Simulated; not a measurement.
# Atoms in Cs₂Hg₃I₈

Cs₂Hg₃I₈ (space group P1, No. 1); a = 7.344 Å, b = 7.683 Å, c = 11.539 Å, α = 83.9°, β = 71.5° and γ = 70.4°. Cell and atoms were relaxed with PBEsol.

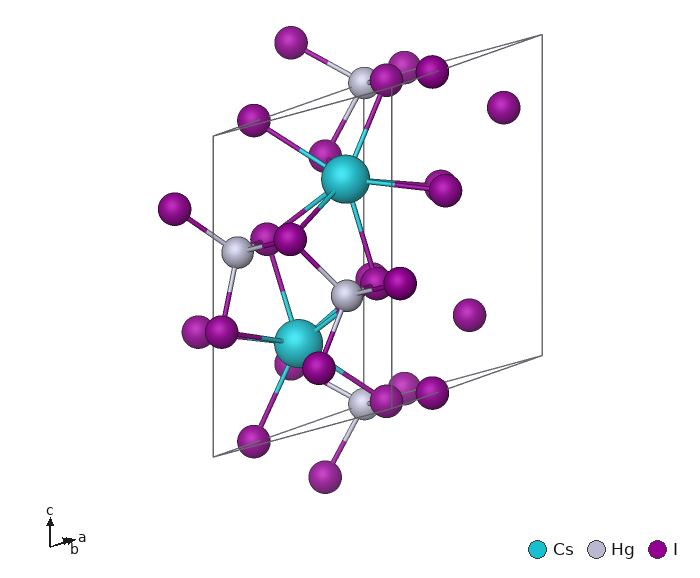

Thin lines mark the conventional cell. Atoms beyond the cell are drawn where they complete the neighbours of those inside.

Around each Cs lie eight I, 3.85–4.15 Å away. Of the 3 Hg atoms in the cell, 1 has four I neighbours, two at 2.71–2.72 Å and two at 2.96 Å. The other 2 have four I neighbours, 2.73–2.88 Å away, at the corners of a distorted tetrahedron. Taken together, the bonds run through the whole crystal in three dimensions.

With 1 formula unit in a cell of 581.4 Å³ the density is 5.38 g/cm³. The structure is taken as given: this run doesn't tell whether it is the form that the compound takes at room conditions.

Cost of the run (cell relaxation, PBEsol, Cs2Hg3I8, 13 atoms, k-mesh 4×4×3, cutoff 420 eV): 11 min of wall time on 4 threads of Arm Neoverse N1, shared host.
